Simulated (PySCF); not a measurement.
**TPSS/def2-TZVP (core potential) run of SnSe (SMILES [Se][Sn])**

Aim: the energy change on altering one bond length of SnSe at TPSS/def2-TZVP (core potential), from 2 runs. 

The results are computed with PySCF 2.14.0.

1 further run of the same task is left out (set aside as unsound or not needed). Runs told in other sessions of the task aren't counted.

### 1 The molecule

SnSe has 2 atoms, charge 0, and is taken as a singlet. As SMILES, `[Se][Sn]`. The shape comes from GFN2-xTB, which is rough for such elements, and wasn't checked as a minimum.

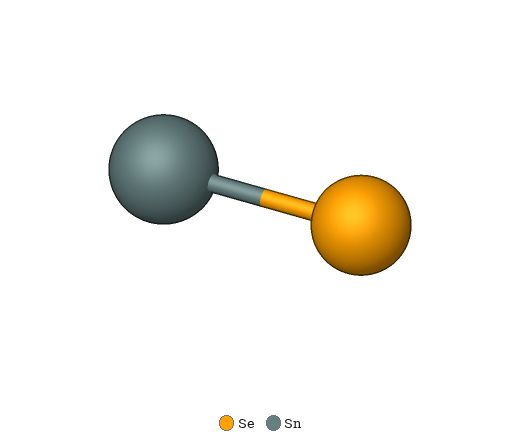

Viewed from a chosen angle; selenium orange, tin teal.

### 2 The energy at TPSS/def2-TZVP (core potential)

Contents of job.py:

```python
from pyscf import gto, dft

mol = gto.M(
    atom='Se 0.000000 0.000000 0.000000; Sn 0.000000 0.000000 2.338340',
    basis='def2-tzvp',
    verbose=4,
    ecp={'Sn': 'def2-svp'},
    max_memory=1860,
)

mf = dft.RKS(mol, xc='tpss')
mf.grids.level = 5
mf.conv_tol = 1e-10
mf.kernel()
if not mf.converged:
    mf = mf.newton().run(mf.mo_coeff, mf.mo_occ)

e_tot = mf.e_tot
print('E(%s) = %.9f' % ('TPSS', e_tot))
```

Command:

```bash
$ OMP_NUM_THREADS=1 python job.py
```

The program printed:

```text
<dir> SyntaxWarning: invalid escape sequence '\W'
  S = {(paw_set(r)[0], bool(re.search(r"spin_orbit\W+true|paw_fr", str((r.get("files") or {}).get("input") or "")) or re.search("(?i)spin.orbit\W+(value\W+)?(true|yes)|value\W+spin-orbit", json.dumps(r.get("inputs"), default=str)))) for r in records}

PySCF version 2.14.0

[INPUT] num. atoms = 2
[INPUT] num. electrons = 56
[INPUT] charge = 0
[INPUT] spin (= nelec alpha-beta = 2S) = 0
[INPUT] symmetry False subgroup None
[INPUT] Mole.unit = angstrom
[INPUT] Symbol           X                Y                Z      unit          X                Y                Z       unit  Magmom
[INPUT]  1 Se     0.000000000000   0.000000000000   0.000000000000 AA    0.000000000000   0.000000000000   0.000000000000 Bohr   0.0
[INPUT]  2 Sn     0.000000000000   0.000000000000   2.338340000000 AA    0.000000000000   0.000000000000   4.418822186115 Bohr   0.0

nuclear repulsion = 169.275876804981
number of shells = 32
number of NR pGTOs = 194
number of NR cGTOs = 98
basis = def2-tzvp
ecp = {'Sn': 'def2-svp'}

******** <class 'pyscf.dft.rks.RKS'> ********
method = RKS
initial guess = minao
damping factor = 0
level_shift factor = 0
DIIS = <class 'pyscf.scf.diis.CDIIS'>
diis_start_cycle = 1
diis_space = 8
diis_damp = 0
SCF conv_tol = 1e-10
SCF conv_tol_grad = None
SCF max_cycles = 50
direct_scf = True
direct_scf_tol = 1e-13
XC library pyscf.dft.libxc version 7.0.0
    S. Lehtola, C. Steigemann, M. J.T. Oliveira, and M. A.L. Marques.,  SoftwareX 7, 1–5 (2018)
XC functionals = tpss
    J. Tao, J. P. Perdew, V. N. Staroverov, and G. E. Scuseria.,  Phys. Rev. Lett. 91, 146401 (2003)
    J. Tao, J. P. Perdew, V. N. Staroverov, and G. E. Scuseria.,  Phys. Rev. Lett. 91, 146401 (2003)
radial grids:
    Treutler-Ahlrichs [JCP 102, 346 (1995); DOI:10.1063/1.469408] (M4) radial grids

becke partition: Becke, JCP 88, 2547 (1988); DOI:10.1063/1.454033
pruning grids: <function nwchem_prune>
grids dens level: 5
symmetrized grids: False
atomic radii adjust function: <function treutler_atomic_radii_adjust>
small_rho_cutoff = 0
Set gradient conv threshold to 1e-05
Initial guess from minao.
tot grids = 91744
init E= -2578.3389170638
  HOMO = -0.67148664953214  LUMO = -0.509619129213269  gap/eV = 4.40464
cycle= 1 E= -2612.32675329976  delta_E=  -34  |g|= 3.54  |ddm|= 30.4
  HOMO = -0.109894017729583  LUMO = -0.016595907437683  gap/eV = 2.53877
cycle= 2 E= -2545.78677819375  delta_E= 66.5  |g|= 10.4  |ddm|= 18.7
  HOMO = -0.244999769493399  LUMO = -0.0853879836112042  gap/eV = 4.34326
cycle= 3 E= -2615.47427731626  delta_E= -69.7  |g|= 0.907  |ddm|= 16.7
  HOMO = -0.139689855674055  LUMO = -0.0455043664077299  gap/eV = 2.56292
cycle= 4 E= -2614.81919494652  delta_E= 0.655  |g|=  1.6  |ddm|=  2.5
  HOMO = -0.218783893719968  LUMO = -0.0904775893433408  gap/eV = 3.49139
cycle= 5 E= -2615.68032558572  delta_E= -0.861  |g|= 0.423  |ddm|= 1.94
  HOMO = -0.220847674271134  LUMO = -0.110343667233445  gap/eV = 3.00697
cycle= 6 E= -2615.75501073686  delta_E= -0.0747  |g|= 0.0793  |ddm|= 0.678
  HOMO = -0.228405125954327  LUMO = -0.114492098580006  gap/eV = 3.09973
cycle= 7 E= -2615.75403526458  delta_E= 0.000975  |g|= 0.0655  |ddm|= 0.114
  HOMO = -0.227982139510672  LUMO = -0.116114413426768  gap/eV = 3.04408
cycle= 8 E= -2615.75581970665  delta_E= -0.00178  |g|= 0.0187  |ddm|= 0.0691
  HOMO = -0.227187450486083  LUMO = -0.115547523983536  gap/eV = 3.03788
cycle= 9 E= -2615.75582176949  delta_E= -2.06e-06  |g|= 0.013  |ddm|= 0.0164
  HOMO = -0.226808888577132  LUMO = -0.115816613453009  gap/eV = 3.02025
cycle= 10 E= -2615.75589759111  delta_E= -7.58e-05  |g|= 0.00148  |ddm|= 0.0141
  HOMO = -0.226714925302382  LUMO = -0.115779242853151  gap/eV = 3.01871
cycle= 11 E= -2615.75589839841  delta_E= -8.07e-07  |g|= 0.000265  |ddm|= 0.00142
  HOMO = -0.226700376061507  LUMO = -0.115787257104754  gap/eV = 3.01810
cycle= 12 E= -2615.75589842518  delta_E= -2.68e-08  |g|= 7.81e-05  |ddm|= 0.000418
  HOMO = -0.226708340595272  LUMO = -0.115790208320015  gap/eV = 3.01824
cycle= 13 E= -2615.75589842788  delta_E= -2.7e-09  |g|= 1.68e-06  |ddm|= 9.08e-05
  HOMO = -0.226708264129284  LUMO = -0.115790214242171  gap/eV = 3.01823
cycle= 14 E= -2615.75589842787  delta_E= 7.28e-12  |g|= 2.14e-07  |ddm|= 3.68e-06
  HOMO = -0.226708260572507  LUMO = -0.115790207055602  gap/eV = 3.01823
Extra cycle  E= -2615.75589842786  delta_E= 6.82e-12  |g|= 2.32e-07  |ddm|= 6e-07
converged SCF energy = -2615.75589842786
E(TPSS) = -2615.755898428
```

Wall time 22 s (1 thread of Arm Neoverse V1, shared host); peak memory 0.5 GiB.

### 3 The distorted shape, same level

Contents of run.py:

```python
from pyscf import gto, dft

molecule = gto.M(
    atom='''
Se     0.000000     0.000000    -0.662840
Sn     0.000000     0.000000     4.418822
''',
    ecp={'Sn': 'def2-svp'},
    verbose=3,
    unit='bohr',
    charge=0,
    max_memory=1860,
    basis='def2-tzvp',
)

mf = dft.RKS(molecule)
mf.xc = 'tpss'
mf.grids.level = 5
mf.conv_tol = 1e-10
mf.kernel()
if not mf.converged:
    mf = mf.newton().run(mf.mo_coeff, mf.mo_occ)

e_tot = mf.e_tot
print('Final energy', e_tot)
```

Command:

```bash
$ OMP_NUM_THREADS=1 python run.py
```

The program printed:

```text
<dir> SyntaxWarning: invalid escape sequence '\W'
  S = {(paw_set(r)[0], bool(re.search(r"spin_orbit\W+true|paw_fr", str((r.get("files") or {}).get("input") or "")) or re.search("(?i)spin.orbit\W+(value\W+)?(true|yes)|value\W+spin-orbit", json.dumps(r.get("inputs"), default=str)))) for r in records}
converged SCF energy = -2615.73014331276
Final energy -2615.7301433127614
```

It took 25 s on 1 thread of Arm Neoverse V1, shared host; peak memory 0.5 GiB.

### 4 Summary of results

At TPSS/def2-TZVP (core potential):

```
                                                           quantity           value
                                          first shape: total energy  -2615.75590 Eh
                                         first shape: dipole moment          2.93 D
                                           first shape: HOMO energy        -6.17 eV
                                           first shape: LUMO energy        -3.15 eV
                                         first shape: HOMO–LUMO gap         3.02 eV
                                      distorted shape: total energy  -2615.73014 Eh
                                     distorted shape: dipole moment          4.23 D
                                       distorted shape: HOMO energy        -5.62 eV
                                       distorted shape: LUMO energy        -3.69 eV
                                     distorted shape: HOMO–LUMO gap         1.93 eV
energy change with the Se1–Sn2 bond stretched from 2.338 to 2.689 Å        0.701 eV
```

In words: With the Se1–Sn2 bond stretched from 2.338 to 2.689 Å the energy rises by 0.70 eV (67.6 kJ/mol). The first shape isn't relaxed at this level, so the change isn't measured from a minimum.
